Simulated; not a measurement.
Run report: Si$_{8}$AsO$_{16}$, molecular dynamics (part 3 of 3)

Si$_{8}$AsO$_{16}$ (defect cell, 25 atoms in the cell); DFT PBE, scalar-relativistic, plane waves, PAW, PAW set soft_1, spin-polarised; cutoff 420 eV, 2×2×2 k-mesh, Fermi–Dirac smearing of 0.02 eV, collinear spins. The structure derives from an entry of the Crystallography Open Database. It belongs to a series of runs on one base structure; here: dynamics from the start.

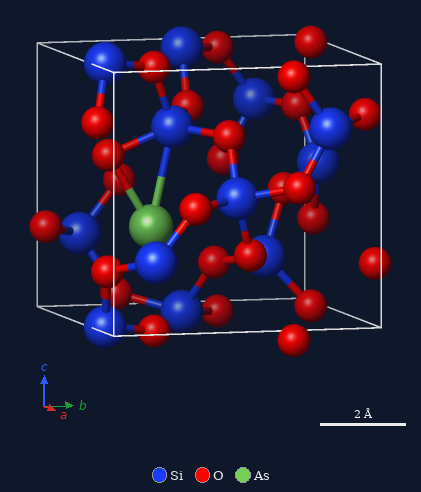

The geometry at step 64 of the log (ball-and-stick view of the cell of the calculation, seen slightly off an axis).

**Trajectory as extended XYZ, continued**
```
25
Lattice="-4.6820 -4.6820 0.0000 4.6820 -4.6820 0.0000 0.0000 0.0000 6.3110" Properties=species:S:1:pos:R:3:forces:R:3 step=39 time_fs=39.0 energy=-19038.72996 temperature=398.3
Si    1.5783   -3.0324   -0.0520    0.3338  -1.0939   0.3077
Si    0.6303   -0.8703    1.7410    1.1053   1.1050   0.5377
Si   -1.4344   -6.2907    2.9724    1.2578  -0.4268   0.6780
Si    3.8721   -3.7638    4.8258    2.3116   0.4413   0.0503
O     1.1820   -4.1601    1.0700   -0.1341   0.4554   0.1535
O    -3.0300   -6.0440    2.9068   -0.6496   0.0493  -0.2685
O    -0.8034   -5.7180    4.3827    0.1880   1.4499  -0.1451
O     3.1950   -3.0295    6.0716   -0.8791  -0.1004   0.8177
O    -1.3703   -7.8825    3.4254    0.5029   0.1203  -0.6819
O    -0.5362   -6.1372    1.5550   -2.3296  -0.8107   1.0844
O     1.0029   -1.6059    0.3837   -0.1577  -0.2086  -0.7349
O     0.9270   -3.4448    4.8606   -2.2106  -1.0101  -0.8820
Si   -2.9688   -3.3778    0.0334    1.3721  -0.6942   2.4038
Si    1.0018   -5.7533    1.4950   -1.6587   3.0485  -0.8335
Si   -1.6831   -1.2308    3.3828   -0.3432  -2.4201   3.8930
Si   -0.6519   -4.0317    4.5749    1.1536  -1.1489  -0.2333
O    -3.6387   -4.0011    1.4919    0.8262   1.3035  -2.1294
O     1.5097   -5.8427    2.9505   -0.9819  -0.0878   2.1741
O     3.5068   -5.3445    4.7893    0.0883   0.6091   0.4009
O    -1.4572   -4.0090    6.0288   -0.8318   0.7287   0.4132
O    -1.6541   -2.8481    3.8772   -0.0520   0.8694  -0.1321
O    -0.9077   -0.7010    2.1724    2.0323   0.6434  -2.5794
O     1.6871   -6.4438    0.3164    1.8840  -2.4605  -2.6525
O     0.8725   -8.3951    5.0677   -3.2426  -0.3841  -1.7191
As   -0.8786   -3.5889    2.1719    0.4150   0.0224   0.0772
25
Lattice="-4.6820 -4.6820 0.0000 4.6820 -4.6820 0.0000 0.0000 0.0000 6.3110" Properties=species:S:1:pos:R:3:forces:R:3 step=51 time_fs=51.0 energy=-19038.99686 temperature=490.5
Si    1.5629   -3.0607   -0.0386    0.3649   0.8126  -1.9374
Si    0.6389   -0.7693    1.7581    1.7826  -2.3445  -0.9949
Si   -1.4229   -6.2509    3.0524   -1.4017  -1.6253  -2.0258
Si    3.9978   -3.7335    4.7939   -4.0728   0.1698   0.1605
O     1.2492   -4.1495    1.1004   -0.5806   0.1115   0.4952
O    -3.0884   -6.0477    2.9252    0.8557   0.2501   0.1128
O    -0.7937   -5.6337    4.3579    0.0532  -1.6117   1.6956
O     3.1868   -3.1055    6.0789   -0.5171   0.2778  -0.1922
O    -1.3169   -7.8589    3.3958    0.5064   0.4338   0.1275
O    -0.6138   -6.1768    1.6024    0.0986   0.3115  -0.1194
O     0.9992   -1.5513    0.3400    0.2026  -1.3024   0.1378
O     0.8666   -3.5473    4.8221    0.5593   0.4373   1.5927
Si   -2.9514   -3.4518    0.0850    1.4429   1.8307  -4.1603
Si    0.9468   -5.6911    1.4724    0.3245  -1.5523  -0.6163
Si   -1.6997   -1.2521    3.4216    0.0464  -1.1551   0.2855
Si   -0.6388   -4.0837    4.5656   -0.3356   2.6361   0.8623
O    -3.5855   -3.9876    1.3874   -1.0572   0.6488   1.8672
O     1.4402   -5.9177    3.0220   -0.2193   0.4312  -1.1233
O     3.4318   -5.2673    4.7889    0.6243  -0.0590  -0.0708
O    -1.4343   -3.9705    6.0841   -0.0835  -0.3495  -0.7769
O    -1.6715   -2.8740    3.9165    0.5622   0.6852  -0.3693
O    -0.8957   -0.7241    2.0675   -1.5695  -0.1887   1.4260
O     1.6941   -6.5047    0.2254   -0.7904   0.5793   1.3159
O     0.8396   -8.3887    4.9579    3.2469   0.0309   1.9046
As   -0.8741   -3.5896    2.1799   -0.0428   0.5419   0.4031
25
Lattice="-4.6820 -4.6820 0.0000 4.6820 -4.6820 0.0000 0.0000 0.0000 6.3110" Properties=species:S:1:pos:R:3:forces:R:3 step=64 time_fs=64.0 energy=-19038.91078 temperature=470.2
Si    1.5612   -3.0649   -0.1005    0.2896  -0.2228   1.6347
Si    0.7103   -0.7642    1.7283   -2.0044  -0.7947  -0.7390
Si   -1.4625   -6.2706    3.0631    0.6589   0.8792   0.4879
Si    3.9895   -3.6893    4.7760    0.5304  -0.0476   1.1063
O     1.2671   -4.1150    1.1650   -0.9212  -0.0061  -0.4032
O    -3.0866   -6.0331    2.9545    0.1310   0.1010  -0.0595
O    -0.7927   -5.6649    4.4540   -0.9521  -0.3856  -0.3579
O     3.1443   -3.1585    6.0730    1.1155   0.7550  -0.4409
O    -1.2149   -7.8159    3.3721   -0.0679  -1.0490   0.1308
O    -0.6996   -6.1892    1.6280    1.2710   1.2172  -1.5534
O     1.0098   -1.5954    0.3054   -0.0421   0.2736   0.8171
O     0.8544   -3.6185    4.9035    0.6009   0.4325  -0.5610
Si   -2.8761   -3.4482   -0.0224   -1.3972   1.6031   1.7745
Si    0.8962   -5.6903    1.4246    0.5919  -1.7086   0.9024
Si   -1.7326   -1.3260    3.4869   -1.2113   2.6276  -2.6092
Si   -0.6471   -4.0400    4.5870   -0.2748  -1.3763  -0.6410
O    -3.6018   -3.9102    1.3955    0.1972  -0.6314  -0.5414
O     1.3574   -5.9625    3.0207    1.5775   0.3481  -1.1336
O     3.4061   -5.1946    4.7833    0.4925  -1.2381  -0.3775
O    -1.4007   -3.9575    6.0796    1.0026  -0.4027  -0.2819
O    -1.6427   -2.8493    3.9370    0.1468  -0.4622   0.6334
O    -0.9447   -0.7611    2.0455    1.2539  -0.7315   1.8189
O     1.6534   -6.5264    0.2103   -0.5826   1.5275   0.9670
O     0.9624   -8.3922    4.9622   -2.7780  -0.7318  -0.8478
As   -0.8684   -3.5812    2.1962    0.3720   0.0235   0.2744
25
Lattice="-4.6820 -4.6820 0.0000 4.6820 -4.6820 0.0000 0.0000 0.0000 6.3110" Properties=species:S:1:pos:R:3:forces:R:3 step=77 time_fs=77.0 energy=-19039.04194 temperature=522.7
Si    1.5842   -3.0765   -0.0794   -0.1372  -1.1941   1.3758
Si    0.6955   -0.8033    1.6703   -0.8367   0.9113   2.0465
Si   -1.4682   -6.2640    3.0796    1.1448  -0.0942  -0.7862
Si    3.9743   -3.6630    4.8017    0.6072  -2.1321  -0.9648
O     1.1998   -4.0866    1.1989   -0.4157  -1.0018  -0.3011
O    -3.0729   -6.0044    2.9677   -0.2848   0.0407  -1.0264
O    -0.8727   -5.7522    4.5272    0.0059   1.4063  -0.6712
O     3.1751   -3.1332    6.0505   -0.4080   0.9812   1.3899
O    -1.1209   -7.8403    3.3453   -0.6989   0.4195  -0.8467
O    -0.6950   -6.0980    1.5395   -1.3088   0.0922   1.0283
O     1.0192   -1.6284    0.3358   -0.0192   0.0832  -0.4551
O     0.8895   -3.6557    4.9255   -0.0997   0.0782  -0.9597
Si   -2.8450   -3.3532   -0.0828   -1.2034  -0.8441   1.9197
Si    0.8660   -5.7586    1.4313   -0.2858   2.6846   0.4107
Si   -1.8097   -1.2874    3.4382    2.1721   0.5985   1.3516
Si   -0.6574   -4.0512    4.5764    1.3730  -2.2725  -0.9718
O    -3.6286   -3.9057    1.3975    0.7232  -0.5652  -2.0290
O     1.3958   -5.9754    2.9192   -0.7209  -0.1442   0.7252
O     3.4280   -5.2213    4.7470   -0.1210   0.0579   0.0082
O    -1.3260   -3.9672    6.0683   -2.1411   0.9734   1.1140
O    -1.6100   -2.8251    3.9954   -0.8553   1.0892  -0.3640
O    -0.8947   -0.8579    2.1776    1.6137   0.2567  -1.1859
O     1.5852   -6.4469    0.2431    1.5911  -1.2793  -2.2535
O     0.9124   -8.4515    4.9344   -0.0258   0.3900   1.0732
As   -0.8553   -3.5722    2.2188    0.3314  -0.5358   0.3723
25
Lattice="-4.6820 -4.6820 0.0000 4.6820 -4.6820 0.0000 0.0000 0.0000 6.3110" Properties=species:S:1:pos:R:3:forces:R:3 step=90 time_fs=90.0 energy=-19038.76361 temperature=447.3
Si    1.6002   -3.1367    0.0157   -1.1042   0.3627  -2.2931
Si    0.6612   -0.8007    1.6877    4.0882   0.7876  -1.5158
Si   -1.4260   -6.2551    3.0566   -1.4322  -0.2258  -0.6132
Si    3.9704   -3.7278    4.7942   -0.9014   1.2264  -0.0483
O     1.0943   -4.1432    1.2014    0.7803   0.5795  -0.3569
O    -3.0626   -5.9765    2.9011    1.4775  -0.4384   0.3150
O    -0.9614   -5.7341    4.5395    0.1632  -0.9126  -0.3347
O     3.1988   -3.0359    6.1157    0.1020  -1.2239  -0.8995
O    -1.0875   -7.8453    3.2618   -0.3390  -0.0970   1.0341
O    -0.7741   -5.9862    1.5253    0.5729  -0.2197   0.5841
O     1.0226   -1.6557    0.3426   -0.3471  -0.5566   0.1092
O     0.9207   -3.6893    4.8598    0.8974   0.3388   1.7317
Si   -2.8766   -3.3077   -0.0383   -0.5744  -1.6793  -1.9009
Si    0.8292   -5.7195    1.4317    0.2729  -1.0899  -2.4445
Si   -1.7908   -1.2134    3.4308    0.5550  -2.2593   0.4800
Si   -0.6129   -4.1620    4.5258   -0.8974   2.9601   1.3280
O    -3.6011   -3.9581    1.2337   -1.1760  -0.7655   1.6264
O     1.4018   -5.9980    2.8814   -0.1000   0.1879   0.7848
O     3.4459   -5.2390    4.7278   -0.2599   1.1288   1.6303
O    -1.4023   -3.9033    6.1227    1.0451  -0.1845  -1.6334
O    -1.6385   -2.7369    4.0260    0.5589  -1.2822  -0.7148
O    -0.7521   -0.9373    2.2450   -3.2596   0.8935  -0.2733
O     1.6181   -6.4104    0.1385   -0.7658   1.4931   1.4031
O     0.8505   -8.4858    4.9768    1.4631   0.7514   0.9136
As   -0.8372   -3.5721    2.2513   -0.8195   0.2249   1.0879
```

The run was set up as follows.

**Input**
```yaml
accuracy: low
crystal:
  lattice:
    - [-4.682, -4.682, 0.0]
    - [4.682, -4.682, 0.0]
    - [0.0, 0.0, 6.311]
  atoms:
    - { symbol: Si, position: [0.1739049, 0.47803971, -0.01895628] }
    - { symbol: Si, position: [0.0024351, 0.16622165, 0.2735714] }
    - { symbol: Si, position: [0.82935701, 0.5417016, 0.47873299] }
    - { symbol: Si, position: [-0.0143045, 0.81342454, 0.77883617] }
    - { symbol: O, position: [0.33557087, 0.54521692, 0.16429629] }
    - { symbol: O, position: [0.95519868, 0.33323895, 0.45238772] }
    - { symbol: O, position: [0.69530727, 0.53412503, 0.69489708] }
    - { symbol: O, position: [0.0059011, 0.6528168, 0.97014462] }
    - { symbol: O, position: [0.99111042, 0.71368306, 0.54356627] }
    - { symbol: O, position: [0.7244279, 0.60899863, 0.25459165] }
    - { symbol: O, position: [0.07328593, 0.26817552, 0.05241764] }
    - { symbol: O, position: [0.29040857, 0.45643768, 0.75955354] }
    - { symbol: Si, position: [0.66714469, 0.04825663, 0.00192031] }
    - { symbol: Si, position: [0.5034298, 0.71320722, 0.23286194] }
    - { symbol: Si, position: [0.31223178, -0.04548891, 0.55924703] }
    - { symbol: Si, position: [0.5141887, 0.36246593, 0.70692995] }
    - { symbol: O, position: [0.80415435, 0.03553863, 0.21694963] }
    - { symbol: O, position: [0.44313665, 0.76870717, 0.4731249] }
    - { symbol: O, position: [0.19347002, 0.94328741, 0.77965928] }
    - { symbol: O, position: [0.59277813, 0.27220337, 0.94230252] }
    - { symbol: O, position: [0.49023979, 0.11605369, 0.61454029] }
    - { symbol: O, position: [0.16551441, 0.00988379, 0.36291573] }
    - { symbol: O, position: [0.49191919, 0.88176646, 0.05067553] }
    - { symbol: O, position: [0.79998441, 0.96439276, 0.80523814] }
    - { symbol: As, position: [0.47162124, 0.28901105, 0.34147326], spin: 0.23 }
magnetization:
  spin_polarized: true
basis:
  ecutwfc: 420.0
kpoints:
  mp_grid: { grid: [2, 2, 2] }
hamiltonian:
  xc: pbe
  pseudopotentials: { kind: paw, paw: { folder: soft_1 } }
scf:
  occupations: { method: fermi_dirac, width: 0.02 }
  lower_state_search: "off"
md:
  timestep: 1
  n_steps: 90
  ensemble: nvt_nose_hoover
  temperature: 900.0
  initial_velocities: maxwell_boltzmann
  seed: 588703
  nose_hoover: { tau: 200.0, chain_length: 3 }
```

Launch command:
```bash
dft run input.yaml --threads 2 --pin off --max-ram 5120MiB --backend cpu --events-out ev --progress --plain --runs-dir out
```

**Summary**

| quantity | value |
| --- | --- |
| outcome | finished |
| mean temperature over the second half | 474 K |
| trajectory | 90 steps, 90 fs |
| ensemble | nvt_nose_hoover |
| temperature in the input | 900.0 K |
| time step | 1 fs |
| electrons treated | 143 |
| potential energy (free energy of the electrons) (last step) | −19038.7636 eV |
| Fermi energy (last step) | 8.207 eV |
| net moment of the cell (last step) | 0.00 μB |
| integrated absolute moment (last step) | 0.00 μB |
| largest force (length of the vector) (last step) | 4.431 eV/Å |
| hardware | 2 threads of Arm Neoverse V2, 24 GiB of memory available, shared host |
| wall time | 18 min (CPU time 36 min) |
| peak memory | 0.8 GiB |

**Notes**

Warnings of the run: starting moments were lost or changed. The input asks for low accuracy. The k-point mesh may be coarse for a cell of this size, so the results may not be converged. So short a trajectory is not equilibrated. The mean temperature stays far from the 900 K of the thermostat over the second half: the run isn't equilibrated.
